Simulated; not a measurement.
# The band structure of Bi₂Te₃

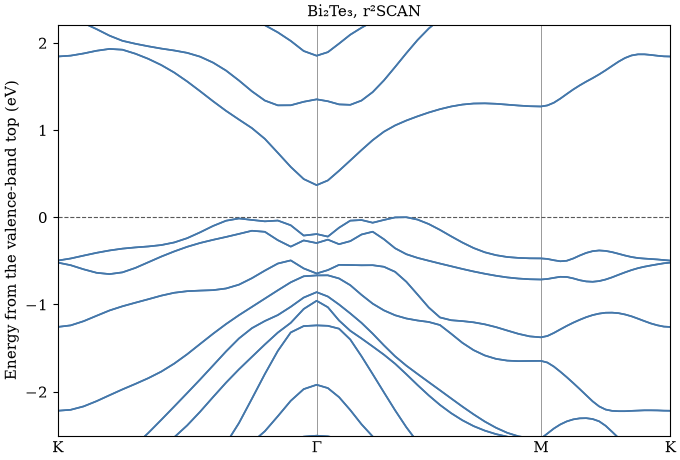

A slab with the composition Bi₂Te₃, 7.5 Å thick, with a = 4.386 Å in the plane. The bands below were calculated with the r²SCAN functional and spin–orbit coupling (a plane-wave cutoff of 500 eV and 6 × 6 × 1 k-points). Zero is the top of the valence band.

Along this path the valence-band top lies between Γ and M (about 40 % of the way from Γ) and the conduction-band bottom at Γ. The gap between them is 0.37 eV and indirect; the smallest vertical gap is 0.56 eV, at Γ. Another maximum, between Γ and K (about 30 % of the way from Γ), lies only 14 meV lower.

Cost of the run (SCF and bands, r2SCAN, spin-orbit, Bi2Te3, 5 atoms, k-mesh 6×6×1, cutoff 500 eV): 4.7 min of wall time on 4 threads of AMD EPYC 9R14 (Zen 4), shared host.
